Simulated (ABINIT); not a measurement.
# BAs (F-43m): G0W0 in ABINIT against the wavefunction cutoff in GW, part 2 of 2

Aim: move the wavefunction cutoff in GW of a G0W0 run on BAs (F-43m) over a wide range.

ABINIT 10.8.3; LDA and many-body steps on it, plane waves. Known limits of the many-body steps: not at the basis limit; exchange with frozen shells missing; no spin-orbit coupling; coarse k mesh.

So far. Step 2 (Screening, 4×4×4 mesh, 29 bands, screening to 130.6 eV): Local fields lower ε∞ by 9 %. On a Γ-centred mesh this coarse the value itself is usually too large, while a short band sum pulls it down. Step 5 (17 Ha): The gap on the mesh goes from 1.35 eV to 2.24 eV, a correction of +0.89 eV.

## (6) Screening, 4×4×4 mesh, 29 bands, screening to 130.6 eV

This step: RPA screening on LDA, plane waves, norm-conserving pseudopotentials.

run.abi

```
acell 3*1.0 Angstrom
rprim 
  -0.000000000000 2.388500000000 2.388500000000
  2.388500000000 -0.000000000000 2.388500000000
  2.388500000000 2.388500000000 -0.000000000000
ntypat 2
znucl 5 33
natom 2
typat 1 2
xred 
  0.000000000000 0.000000000000 0.000000000000
  0.250000000000 0.250000000000 0.250000000000
pp_dirpath "pseudos"
pseudos "B.upf, As.upf"
ecut 34
ngkpt 4 4 4
nshiftk 1
shiftk 0 0 0
kptopt 1
chksymbreak 0
istwfk *1
occopt 1
irdwfk 1
optdriver 3
nband 29
ecuteps 4.8
inclvkb 2
awtr 1
symchi 1
ecutwfn 25.5
indata_prefix "in"
outdata_prefix "out"
tmpdata_prefix "tmp"
```

Run with:

```console
> OMP_NUM_THREADS=1 mpirun -n 4 abinit run.abi > log
```

Log:

```text
.Version 10.8.3 of ABINIT. v10.8.2 released Aug 2026.

 Symmetries : space group F-4 3 m (#216); Bravais cF (face-center cubic)
[... echo of the input left out ...]
== DATASET  1 ==================================================================
-   mpi_nproc: 4, omp_nthreads: 1 (-1 if OMP is not activated)

--- !DatasetInfo
iteration_state: {dtset: 1, }
dimensions: {natom: 2, nkpt: 8, mband: 29, nsppol: 1, nspinor: 1, nspden: 1, mpw: 1158, }
cutoff_energies: {ecut:  25.5, pawecutdg:  -1.0, }
[...]
--------------------------------------------------------------------------------
[... chi0 elements left out ...]
 For q-point:  0.000010 0.000020 0.000030
  dielectric constant =  14.1567
  dielectric constant without local fields =  15.5461

  Average fulfillment of the sum rule on Im[epsilon] for q-point    1 :     31.09  [%]
[... wings left out ...]
  q-point number  2        q = ( 0.250000, 0.000000, 0.000000) [r.l.u.]
--------------------------------------------------------------------------------
[... chi0 elements left out ...]
  Average fulfillment of the sum rule on Im[epsilon] for q-point    2 :     47.49  [%]

 [... 6 further q-points ...]
```

Run time: 4.2 s. Hardware: 4 MPI ranks of Arm Neoverse V1, shared host; peak memory 0.35 GiB; 16 s of CPU time.

This step gave:

* ε∞ with local fields, on this mesh, along the program's q direction: 14.16
* the same without local fields: 15.55
* plasma frequency: 30.16 eV
* plane waves in the screening matrix: 89

## (7) 25.5 Ha

This step: G0W0 on LDA, plane waves, norm-conserving pseudopotentials.

run.abi, as its differences from that of step 6:

```diff
@@ -23,8 +23,17 @@
 irdwfk 1
-optdriver 3
+optdriver 4
 nband 29
+gwcalctyp 0
+ecutsigx 25.5
+symsigma 1
+nkptgw 2
+kptgw 
+  0.0000000000 0.0000000000 0.0000000000
+  0.5000000000 0.5000000000 0.0000000000
+bdgw 
+  7 12
+  8 11
 ecuteps 4.8
-inclvkb 2
-awtr 1
-symchi 1
+irdscr 1
+ppmodel 1
 ecutwfn 25.5
```

Log:

```text
.Version 10.8.3 of ABINIT. v10.8.2 released Aug 2026.

 Symmetries : space group F-4 3 m (#216); Bravais cF (face-center cubic)
[... echo of the input left out ...]
== DATASET  1 ==================================================================
-   mpi_nproc: 4, omp_nthreads: 1 (-1 if OMP is not activated)

--- !DatasetInfo
iteration_state: {dtset: 1, }
dimensions: {natom: 2, nkpt: 8, mband: 29, nsppol: 1, nspinor: 1, nspden: 1, mpw: 1158, }
cutoff_energies: {ecut:  25.5, pawecutdg:  -1.0, }
[...]
Band     E0 <VxcDFT>   SigX SigC(E0)      Z dSigC/dE  Sig(E)    E-E0       E
[...]
10   7.792 -11.351  -6.600  -3.725   0.821  -0.218 -10.509   0.842   8.634
       11   7.889 -11.085  -6.460  -3.706   0.818  -0.223 -10.334   0.751   8.640

== END DATASET(S) ==============================================================
================================================================================

 -outvars: echo values of variables after computation  --------
           etotal      0.0000000000E+00
            nband          29
             nkpt           8
          spgroup         216
 [... the other variables as echoed above ...]

 Calculation completed.
```

It took 2.7 s on 4 MPI ranks; peak memory 0.09 GiB; 10 s of CPU time.

Numbers from this step:

| Item | Value |
| --- | --- |
| G0W0 gap on the points computed | 2.257 eV |
| starting gap on the mesh | 1.351 eV |
| k of the valence top | 0, 0, 0 |
| k of the conduction bottom | 0.5, 0.5, 0 |
| least direct G0W0 gap on the computed points | 4.118 eV |

Against the run before, the gap moves by +0.016 eV.

## (8) Screening, 4×4×4 mesh, 29 bands, screening to 130.6 eV

This step: RPA screening on LDA, plane waves, norm-conserving pseudopotentials.

run.abi, as its differences from that of step 7:

```diff
@@ -23,18 +23,8 @@
 irdwfk 1
-optdriver 4
+optdriver 3
 nband 29
-gwcalctyp 0
-ecutsigx 25.5
-symsigma 1
-nkptgw 2
-kptgw 
-  0.0000000000 0.0000000000 0.0000000000
-  0.5000000000 0.5000000000 0.0000000000
-bdgw 
-  7 12
-  8 11
 ecuteps 4.8
-irdscr 1
-ppmodel 1
-ecutwfn 25.5
+inclvkb 2
+awtr 1
+symchi 1
 indata_prefix "in"
```

Log:

```text
.Version 10.8.3 of ABINIT. v10.8.2 released Aug 2026.

 Symmetries : space group F-4 3 m (#216); Bravais cF (face-center cubic)
[... echo of the input left out ...]
== DATASET  1 ==================================================================
-   mpi_nproc: 4, omp_nthreads: 1 (-1 if OMP is not activated)

--- !DatasetInfo
iteration_state: {dtset: 1, }
dimensions: {natom: 2, nkpt: 8, mband: 29, nsppol: 1, nspinor: 1, nspden: 1, mpw: 1807, }
cutoff_energies: {ecut:  34.0, pawecutdg:  -1.0, }
[...]
--------------------------------------------------------------------------------
[... chi0 elements left out ...]
 For q-point:  0.000010 0.000020 0.000030
  dielectric constant =  14.0796
  dielectric constant without local fields =  15.4581

  Average fulfillment of the sum rule on Im[epsilon] for q-point    1 :     31.15  [%]
[... wings left out ...]
  q-point number  2        q = ( 0.250000, 0.000000, 0.000000) [r.l.u.]
--------------------------------------------------------------------------------
[... chi0 elements left out ...]
  Average fulfillment of the sum rule on Im[epsilon] for q-point    2 :     47.53  [%]

 [... 6 further q-points ...]
```

Run time: 4.5 s. Hardware: 4 MPI ranks; peak memory 0.37 GiB.

Numbers from this step:

* ε∞ with local fields, on this mesh, along the program's q direction: 14.08
* the same without local fields: 15.46
* plasma frequency: 30.18 eV
* plane waves in the screening matrix: 89

## (9) 34 Ha

This step: G0W0 on LDA, plane waves, norm-conserving pseudopotentials.

run.abi, as its differences from that of step 8:

```diff
@@ -23,8 +23,17 @@
 irdwfk 1
-optdriver 3
+optdriver 4
 nband 29
+gwcalctyp 0
+ecutsigx 34
+symsigma 1
+nkptgw 2
+kptgw 
+  0.0000000000 0.0000000000 0.0000000000
+  0.5000000000 0.5000000000 0.0000000000
+bdgw 
+  7 12
+  8 11
 ecuteps 4.8
-inclvkb 2
-awtr 1
-symchi 1
+irdscr 1
+ppmodel 1
 indata_prefix "in"
```

Log:

```text
.Version 10.8.3 of ABINIT. v10.8.2 released Aug 2026.

 Symmetries : space group F-4 3 m (#216); Bravais cF (face-center cubic)
[... echo of the input left out ...]
== DATASET  1 ==================================================================
-   mpi_nproc: 4, omp_nthreads: 1 (-1 if OMP is not activated)

--- !DatasetInfo
iteration_state: {dtset: 1, }
dimensions: {natom: 2, nkpt: 8, mband: 29, nsppol: 1, nspinor: 1, nspden: 1, mpw: 1807, }
cutoff_energies: {ecut:  34.0, pawecutdg:  -1.0, }
[...]
Band     E0 <VxcDFT>   SigX SigC(E0)      Z dSigC/dE  Sig(E)    E-E0       E
[...]
10   7.792 -11.361  -6.620  -3.725   0.821  -0.218 -10.527   0.834   8.626
       11   7.889 -11.104  -6.492  -3.707   0.817  -0.223 -10.365   0.739   8.628

== END DATASET(S) ==============================================================
================================================================================

 -outvars: echo values of variables after computation  --------
           etotal      0.0000000000E+00
            nband          29
             nkpt           8
          spgroup         216
 [... the other variables as echoed above ...]

 Calculation completed.
```

It took 2.9 s on 4 MPI ranks; peak memory 0.12 GiB; 11 s of CPU time.

This step gave:

```yaml
g0w0_gap_on_the_points_computed: 2.255 eV
starting_gap_on_the_mesh: 1.351 eV
k_of_the_valence_top: 0, 0, 0
k_of_the_conduction_bottom: 0.5, 0.5, 0
least_direct_g0w0_gap_on_the_computed_points: 4.120 eV
```

Against the run before, the gap moves by −0.002 eV.

## (10) Side by side

Times are wall times on 4 MPI ranks of Arm Neoverse V1, shared host, good to a factor of about two. A run's time includes the screening step that it read.

```tsv
run	mesh	bands	screening cutoff (eV)	DFT gap (eV)	gap on the mesh (eV)	direct (eV)	ε∞ used	time
10.2 Ha	4×4×4	29	130.6	1.351	2.135	4.114	14.10	4.9 s
17 Ha	4×4×4	29	130.6	1.351	2.241	4.117	14.43	5.6 s
25.5 Ha	4×4×4	29	130.6	1.351	2.257	4.118	14.16	6.9 s
34 Ha	4×4×4	29	130.6	1.351	2.255	4.120	14.08	7.3 s
```

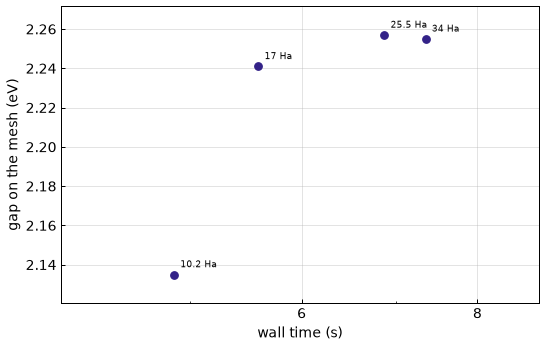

Result against wall time.

## (11) Summary of results

```
10.2 Ha      : 2.135 eV
17 Ha        : 2.241 eV
25.5 Ha      : 2.257 eV
34 Ha        : 2.255 eV
known limits : not at the basis limit; exchange with frozen shells missing; no spin-orbit coupling; coarse k mesh
```

**Reading.** The setting moved: wavefunction cutoff in GW. From 10.2 Ha to 34 Ha the gap moves by +0.12 eV. It holds to 0.03 eV from 17 Ha on. Bands and screening cutoff are coupled, so a series along one setting does not show full convergence. The exchange cutoff follows the wavefunction cutoff here. Bands and cutoff are finite, so the gap is not at the basis limit. The miss can reach some tenths of an eV and take either sign; the mesh is an error of its own. In the G0W0 runs levels were corrected at 2 k points alone, so a gap called «on the mesh» is the least over those, and an edge elsewhere would be missed. The 4×4×4 mesh is coarse for this cell, which bears on the long-range parts of exchange and screening. The norm-conserving file of at least one element keeps a d shell over frozen s and p shells of the same row. Exchange with those shells is missing from the self-energy, an error of 0.3 to 0.9 eV in cases checked, whose sign depends on which edge lies on those atoms. The many-body steps are scalar-relativistic: spin-orbit coupling is not in them.

[Paths, hosts, dates, memory and timing lines, banners, echoed tables and standing remarks are left out of the program output.]

[Logs are printed without paths, hosts, clocks, repeated set-up lines and the standing remarks that a program may print on its own settings, such as how far it seeks lower states.]

[Runs of the session that timed out or met a known fault of the program may be left out.]

[Hosts, paths, dates, database ids (printed as entryN), source tags and the programs' standing remarks are cut or masked in the printed files.]

[G0W0 gaps are taken among the corrected bands and points alone; a level outside them can change the order at an edge.]

[Where the unnamed code stands beside ABINIT at settings called matched, ABINIT's density can come from a denser mesh and the files from another edition; pairs whose starting gaps differed by over 0.03 eV were left out, so agreement reads better than it is.]
